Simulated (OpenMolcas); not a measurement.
# Ir⁶⁺: CASSCF and CASPT2 terms and fine-structure levels

Which level of Ir⁶⁺ lies lowest, and where do the others fall? The reference wave functions come first, then spin-orbit coupling, then second-order correlation under several settings.

Program: OpenMolcas 26.06. Level of theory: state-averaged CASSCF and CASPT2, spin-orbit coupling by RASSI with atomic mean-field integrals. These are calculated values, not measurements, unless marked.

### 1 Starting point

* Species: Ir⁶⁺ (iridium, Z = 77, 71 electrons)
* Basis: ANO-R2 [8s6p5d3f1g], 81 functions
* Scalar Hamiltonian: X2C, finite nucleus
* Inactive shells: 1s 2s 2p 3s 3p 3d 4s 4p 4d 4f 5s 5p
* Active space: 3 electrons in 5 orbitals (5d)
* Some configurations of this space: 5d³
* Orbitals: optimised for the ground-state spin in each parity, averaged over all roots

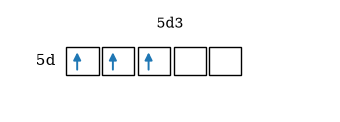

Occupation of the outer shells (arrows by Hund's rule).

The work runs as a chain of OpenMolcas steps in one folder; each step below is one input file. Labels, J, g values, rates, χT and fits are worked out afterwards by a script from the matrices that RASSI stores.

### 2 GATEWAY and SEWARD: basis and integrals

a.inp

```
&GATEWAY
Coord
1

Ir 0.0 0.0 0.0
Basis=ANO-R2
Group=XYZ
NoMove
AngMom=0.0 0.0 0.0
AMFI
&SEWARD
```

Command:

```console
> OMP_NUM_THREADS=1 MOLCAS_MEM=2252 MOLCAS_PROJECT=a pymolcas a.inp > a.log
```

Output:

```text
Basis set label: IR.ANO-R...8S6P5D3F1G.

      Electronic valence basis set:
      ------------------
      Associated Effective Charge  77.000000 au
      Associated Actual Charge     77.000000 au
      Nuclear Model: Finite nucleus - Gaussian distribution
        Gaussian exponent, Xi/bohr**(-2):  1.43981E+08

      Shell  nPrim  nBasis  Cartesian Spherical Contaminant
         s      25       8        X
         p      20       6        X
         d      15       5                 X
         f      10       3                 X
         g       4       1                 X
                  Relativistic X2C integrals
                  Atomic mean-field integrals
```

### 3 CASSCF: quartets of even parity, 10 roots

a.inp

```
&RASSCF
FileOrb=start.orb
Symmetry=1
Spin=4
nActEl=3 0 0
Inactive=15 19
Ras2=5 0
CIRoot=10 10 1
SDav=10
CIMx=300
Iter=120 100
PrWF=0.3
OrbListing=Nothing
MaxOrb=0
Atom
>>> COPY $Project.JobIph JOB001
```

start.orb holds the contracted functions of the basis, ordered by shell, or the orbitals of the step before.

Output, shortened:

```text
[...]
      Number of active orbitals                  5
[...]
      Spin quantum number                      1.5
[...]
      Active orbitals                            5   0
[...]
      Number of CSFs                            10
      Number of root(s) required                10
[...]
      Convergence after  8 iterations
[...]
      Natural orbitals and occupation numbers for root  1
      sym 1:   1.000000   0.099852   0.900148   0.900148   0.099852
      Natural orbitals and occupation numbers for root  2
      sym 1:   0.814640   1.000000   0.185360   0.185360   0.814640
      Natural orbitals and occupation numbers for root  3
      sym 1:   0.073615   0.073615   1.000000   0.926385   0.926385
::    RASSCF root number  1 Total energy: -17816.01575629
::    RASSCF root number  2 Total energy: -17816.01575629
::    RASSCF root number  3 Total energy: -17816.01575629
[...]
::    RASSCF root number  7 Total energy: -17816.01575629
::    RASSCF root number  8 Total energy: -17815.94913155
::    RASSCF root number  9 Total energy: -17815.94913155
::    RASSCF root number 10 Total energy: -17815.94913155
```

### 4 Reference wave functions, doublets of even parity, 40 roots

a.inp

```
&RASSCF
FileOrb=start.orb
Symmetry=1
Spin=2
nActEl=3 0 0
Inactive=15 19
Ras2=5 0
CIRoot=40 40 1
SDav=40
CIMx=300
Iter=120 100
PrWF=0.3
OrbListing=Nothing
MaxOrb=0
Atom
CIOnly
>>> COPY $Project.JobIph JOB002
```

Command:

```console
> OMP_NUM_THREADS=1 MOLCAS_MEM=2252 MOLCAS_PROJECT=a pymolcas a.inp > a.log
```

Output, shortened:

```text
[...]
      Number of active orbitals                  5
[...]
      Spin quantum number                      0.5
[...]
      Active orbitals                            5   0
[...]
      Number of CSFs                            40
      Number of root(s) required                40
[...]
      Natural orbitals and occupation numbers for root  1
      sym 1:   0.482283   0.694784   0.519377   0.668435   0.635121
      Natural orbitals and occupation numbers for root  2
      sym 1:   0.700511   0.470919   0.686081   0.584736   0.557752
      Natural orbitals and occupation numbers for root  3
      sym 1:   0.459490   0.700461   0.685537   0.637509   0.517003
::    RASSCF root number  1 Total energy: -17815.94209341
::    RASSCF root number  2 Total energy: -17815.94209341
::    RASSCF root number  3 Total energy: -17815.94209341
[...]
::    RASSCF root number 27 Total energy: -17815.91030191
::    RASSCF root number 28 Total energy: -17815.91030191
::    RASSCF root number 29 Total energy: -17815.85326042
::    RASSCF root number 30 Total energy: -17815.85326042
```

CIOnly: the orbitals of an earlier block are kept, and only the CI is solved.

### 5 RASSI: spin-orbit coupling between the states

a.inp

```
&RASSI
NrOfJobIphs=2 10 35
1 2 3 4 5 6 7 8 9 10
1 2 3 4 5 6 7 8 9 10 11 12 13 14 15 16 17 18 19 20 21 22 23 24 25 26 27
28 29 30 31 32 33 34 35
IphNames
JOB001
JOB002
EJob
SpinOrbit
DIPRint=1.0
SOCoupling=1000.0
Subsets=2
MEES
Property=10
'ANGMOM' 1 'ANGMOM' 2 'ANGMOM' 3 'MLTPL  1' 1 'MLTPL  1' 2 'MLTPL  1' 3
'AMFI' 1 'AMFI' 2 'AMFI' 3 'MLTPL  2' 6
SOProperty=3
'ANGMOM' 1 'ANGMOM' 2 'ANGMOM' 3
```

Output:

```text
SPIN-FREE ENERGIES:
  (Shifted by EMIN (a.u.) =     -17816.0157562898)

 SF State       Relative EMIN(au)   Rel lowest level(eV)    D:o, cm**(-1)      L_eff

     1             0.0000000000        0.0000000000              0.0000         3.0
     2             0.0000000000        0.0000000000              0.0000         3.0
     3             0.0000000000        0.0000000000              0.0000         3.0
     4             0.0000000000        0.0000000000              0.0000         3.0
     5             0.0000000000        0.0000000000              0.0000         3.0
     6             0.0000000000        0.0000000000              0.0000         3.0
     7             0.0000000000        0.0000000000              0.0000         3.0
     8             0.0666247436        1.8129516330          14622.4411         1.0
     9             0.0666247436        1.8129516330          14622.4411         1.0
    10             0.0666247436        1.8129516330          14622.4411         1.0
    11             0.0736628764        2.0044689826          16167.1326         4.0
    12             0.0736628764        2.0044689826          16167.1326         4.0
    13             0.0736628764        2.0044689826          16167.1326         4.0
    14             0.0736628764        2.0044689826          16167.1326         4.0
    15             0.0736628764        2.0044689826          16167.1326         4.0
    16             0.0736628764        2.0044689826          16167.1326         4.0
    17             0.0736628764        2.0044689826          16167.1326         4.0
    18             0.0736628764        2.0044689826          16167.1326         4.0
    19             0.0736628764        2.0044689826          16167.1326         4.0
    20             0.0958711243        2.6087861935          21041.2797         4.4
    21             0.0958711243        2.6087861935          21041.2797         4.8
    22             0.0958711243        2.6087861935          21041.2797         4.9
    23             0.0958711243        2.6087861935          21041.2797         4.3
    24             0.0958711243        2.6087861935          21041.2797         4.7
    25             0.0958711243        2.6087861935          21041.2797         3.1
    26             0.0958711243        2.6087861935          21041.2797         4.7
    27             0.0958711243        2.6087861935          21041.2797         4.5
    28             0.0958711243        2.6087861935          21041.2797         4.3
    29             0.0958711243        2.6087861935          21041.2797         5.0
    30             0.0958711243        2.6087861935          21041.2797         4.5
    31             0.0958711243        2.6087861935          21041.2797         4.2
    32             0.0958711243        2.6087861935          21041.2797         4.4
    33             0.0958711243        2.6087861935          21041.2797         4.0
    34             0.1054543816        2.8695599098          23144.5615         2.0
    35             0.1054543816        2.8695599098          23144.5615         2.0
    36             0.1054543816        2.8695599098          23144.5615         2.0
    37             0.1054543816        2.8695599098          23144.5615         2.0
    38             0.1054543816        2.8695599098          23144.5615         2.0
    39             0.1624958680        4.4217378266          35663.7207         3.0
    40             0.1624958680        4.4217378266          35663.7207         3.0
Eigenvalues of complex Hamiltonian:
   -----------------------------------
  (Shifted by EMIN (a.u.) =     -17816.0157562898)

 SO State       Relative EMIN(au)   Rel lowest level(eV)    D:o, cm**(-1)     J-value

     1            -0.0717726547        0.0000000000              0.0000         1.1
     2            -0.0717726547        0.0000000000              0.0000         1.3
     3            -0.0717726547        0.0000000000              0.0000         1.3
     4            -0.0717726547        0.0000000000              0.0000         1.0
     5            -0.0383910461        0.9083598465           7326.4163         1.9
     6            -0.0383910461        0.9083598465           7326.4163         1.7
     7            -0.0383910461        0.9083598465           7326.4163         1.9
     8            -0.0383910461        0.9083598465           7326.4163         2.0
     9            -0.0383910461        0.9083598465           7326.4163         2.2
    10            -0.0383910461        0.9083598465           7326.4163         2.0
    11            -0.0098765610        1.6842785123          13584.6223         2.4
    12            -0.0098765610        1.6842785123          13584.6223         1.8
    13            -0.0098765610        1.6842785123          13584.6223         2.4
    14            -0.0098765610        1.6842785123          13584.6223         2.7
    15            -0.0098765610        1.6842785123          13584.6223         3.1
    16            -0.0098765610        1.6842785123          13584.6223         3.2
    17            -0.0098765610        1.6842785123          13584.6223         3.3
    18            -0.0098765610        1.6842785123          13584.6223         3.1
    19             0.0090426612        2.1990967761          17736.9117         3.4
    20             0.0090426612        2.1990967760          17736.9117         3.1
    21             0.0090426612        2.1990967760          17736.9117         3.4
    22             0.0090426612        2.1990967760          17736.9117         4.0
    23             0.0090426612        2.1990967760          17736.9117         3.9
    24             0.0090426612        2.1990967761          17736.9117         3.5
    25             0.0090426612        2.1990967760          17736.9117         3.2
    26             0.0090426612        2.1990967760          17736.9117         3.7
    27             0.0090426612        2.1990967761          17736.9117         3.8
    28             0.0090426612        2.1990967761          17736.9117         3.8
    29             0.0137017963        2.3258782998          18759.4736         1.2
    30             0.0137017963        2.3258782997          18759.4736         1.1
    31             0.0137017963        2.3258782998          18759.4736         1.2
    32             0.0137017963        2.3258782997          18759.4736         1.1
    33             0.0260127156        2.6608754796          21461.4081         0.4
    34             0.0260127156        2.6608754796          21461.4081         0.4
    35             0.0579026212        3.5286440180          28460.4334         1.8
    36             0.0579026212        3.5286440180          28460.4334         2.8
    37             0.0579026212        3.5286440180          28460.4334         3.2
    38             0.0579026212        3.5286440180          28460.4334         2.6
    39             0.0579026211        3.5286440179          28460.4334         3.1
    40             0.0579026212        3.5286440180          28460.4334         2.8
    41             0.0579026211        3.5286440179          28460.4334         2.9
Weights of the five most important spin-orbit-free states for each spin-orbit state.

 SO State  Total energy (au)           Spin-free states, spin, and weights
 -------------------------------------------------------------------------------------------------------
    1        -0.071773       6 1.5  0.1642    1 1.5  0.1440    4 1.5  0.1383    5 1.5  0.1290    7 1.5  0.1138
    2        -0.071773       2 1.5  0.1692    3 1.5  0.1678    7 1.5  0.1391    5 1.5  0.1094    6 1.5  0.1023
    3        -0.071773       3 1.5  0.1539    4 1.5  0.1442    2 1.5  0.1339    5 1.5  0.1318    1 1.5  0.1041
    4        -0.071773       4 1.5  0.1407    1 1.5  0.1377    6 1.5  0.1363    7 1.5  0.1335    2 1.5  0.1184
    5        -0.038391       2 1.5  0.2048    4 1.5  0.1821    6 1.5  0.1577    5 1.5  0.1339    3 1.5  0.1156
    6        -0.038391       6 1.5  0.1898    1 1.5  0.1856    4 1.5  0.1728    5 1.5  0.1266    7 1.5  0.1207
    7        -0.038391       7 1.5  0.1929    1 1.5  0.1621    3 1.5  0.1461    2 1.5  0.1405    4 1.5  0.1326
    8        -0.038391       7 1.5  0.1612    6 1.5  0.1498    1 1.5  0.1447    2 1.5  0.1340    3 1.5  0.1322
    9        -0.038391       5 1.5  0.1959    2 1.5  0.1548    3 1.5  0.1426    6 1.5  0.1393    1 1.5  0.1235
   10        -0.038391       3 1.5  0.2013    1 1.5  0.1573    4 1.5  0.1321    7 1.5  0.1238    6 1.5  0.1198
   11        -0.009877       4 1.5  0.2316    2 1.5  0.2012    1 1.5  0.1744    3 1.5  0.1325    5 1.5  0.0469
   12        -0.009877       4 1.5  0.2863    2 1.5  0.1590    3 1.5  0.1083    6 1.5  0.0896    5 1.5  0.0884
```

These steps took 8.8 s in all on 1 thread of Arm Neoverse V1, shared host.

Spin-free terms, from the roots grouped by L:

| configuration | term | E (eV) |
| --- | --- | --- |
| 5d³ | ⁴F | 0.0000 |
| 5d³ | ⁴P | 1.8130 |
| 5d³ | ²G | 2.0045 |
| 5d³ | ²H | 2.6088 |
| 5d³ | ²P | 2.6088 |
| 5d³ | ²D | 2.8696 |
| 5d³ | ²F | 4.4217 |

Levels with spin-orbit coupling, from the RASSI matrices grouped by J:

| Configuration | Term | J | E (eV) | g | Leading % |
| --- | --- | --- | --- | --- | --- |
| 5d³ | ⁴F | 3/2 | 0.0000 | 0.472 | 85 |
| 5d³ | ⁴F | 5/2 | 0.9084 | 1.037 | 95 |
| 5d³ | ⁴F | 7/2 | 1.6843 | 1.195 | 86 |
| 5d³ | ⁴F | 9/2 | 2.1991 | 1.221 | 59 |
| 5d³ | ⁴P | 3/2 | 2.3259 | 1.420 | 50 |
| 5d³ | ⁴P | 1/2 | 2.6609 | 2.134 | 73 |
| 5d³ | ²G | 7/2 | 3.5286 | 0.943 | 84 |
| 5d³ | ²H | 9/2 | 3.6491 | 1.065 | 58 |
| 5d³ | ⁴P | 5/2 | 3.9629 | 1.559 | 90 |
| 5d³ | ²D | 3/2 | 4.3590 | 1.180 | 47 |
| 5d³ | ²P | 1/2 | 4.6225 | 1.202 | 73 |
| 5d³ | ²H | 11/2 | 4.9100 | 1.091 | 100 |
| 5d³ | ²D | 5/2 | 5.4952 | 1.209 | 80 |

The table of levels holds 13 of 17 computed; the rest, higher up, is left out.

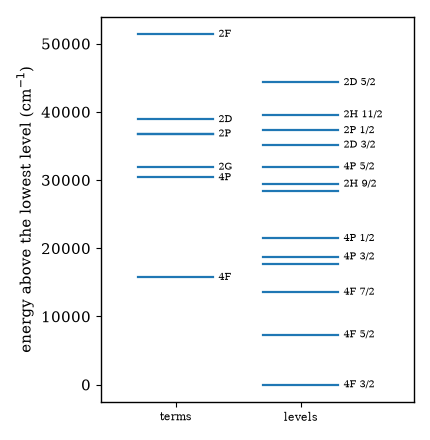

Terms (left) and the levels that spin-orbit coupling splits them into (right).

Transitions at CASSCF energies (vacuum wavelengths; branching counts decays inside the model space alone):

| upper | lower | type | λ (nm) | A (s-1) | branching % |
| --- | --- | --- | --- | --- | --- |
| 5d³ ²D_5/2 | 5d³ ⁴F_5/2 | M1 | 270.3 | 1.07e+01 | 12.9 |
| 5d³ ²D_3/2 | 5d³ ⁴F_3/2 | M1 | 284.4 | 2.38e+01 | 16.7 |
| 5d³ ²D_5/2 | 5d³ ⁴F_7/2 | M1 | 325.3 | 5.50e+01 | 66.1 |
| 5d³ ²D_3/2 | 5d³ ⁴F_5/2 | M1 | 359.3 | 5.05e+01 | 35.4 |
| 5d³ ⁴P_5/2 | 5d³ ⁴F_5/2 | M1 | 405.9 | 2.99e+00 | 10.1 |
| 5d³ ²H_11/2 | 5d³ ⁴F_9/2 | M1 | 457.4 | 1.34e+01 | 64.2 |
| 5d³ ²G_7/2 | 5d³ ⁴F_5/2 | M1 | 473.2 | 5.09e+01 | 73.9 |
| 5d³ ⁴P_3/2 | 5d³ ⁴F_3/2 | M1 | 533.1 | 2.17e+01 | 84.3 |
| 5d³ ⁴P_5/2 | 5d³ ⁴F_7/2 | M1 | 544.1 | 3.04e+00 | 10.3 |
| 5d³ ²D_3/2 | 5d³ ⁴P_3/2 | M1 | 609.8 | 5.61e+01 | 39.3 |
| 5d³ ²H_9/2 | 5d³ ⁴F_7/2 | M1 | 631 | 2.13e+01 | 48.5 |
| 5d³ ²P_1/2 | 5d³ ⁴P_1/2 | M1 | 632 | 6.31e+01 | 92.3 |
| 5d³ ²G_7/2 | 5d³ ⁴F_7/2 | M1 | 672.2 | 1.78e+01 | 25.8 |
| 5d³ ²D_3/2 | 5d³ ⁴P_1/2 | M1 | 730.1 | 1.14e+01 | 8.0 |
| 5d³ ⁴P_5/2 | 5d³ ⁴P_3/2 | M1 | 757.4 | 2.33e+01 | 78.5 |
| 5d³ ²D_5/2 | 5d³ ⁴P_5/2 | M1 | 809.1 | 6.99e+00 | 8.4 |
| 5d³ ²H_9/2 | 5d³ ⁴F_9/2 | M1 | 855 | 2.26e+01 | 51.5 |
| 5d³ ⁴P_3/2 | 5d³ ⁴F_5/2 | M1 | 874.7 | 3.97e+00 | 15.4 |
| 5d³ ²H_11/2 | 5d³ ²H_9/2 | M1 | 983.4 | 7.46e+00 | 35.6 |
| 5d³ ²D_5/2 | 5d³ ²D_3/2 | M1 | 1091 | 7.34e+00 | 8.8 |
| 5d³ ⁴F_5/2 | 5d³ ⁴F_3/2 | M1 | 1365 | 1.50e+01 | 100.0 |
| 5d³ ⁴F_7/2 | 5d³ ⁴F_5/2 | M1 | 1598 | 8.80e+00 | 100.0 |

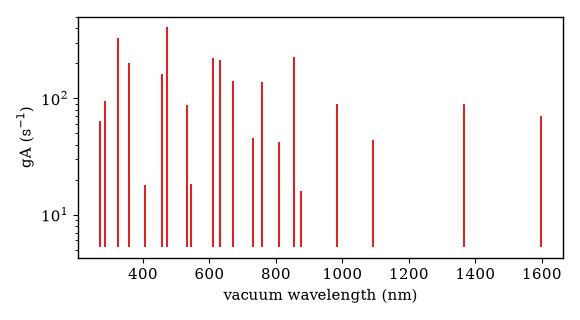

The lines as sticks of height gA, A times the degeneracy of the upper level: electric dipole blue, forbidden lines red.

(Part 1 of 3 ends here.)
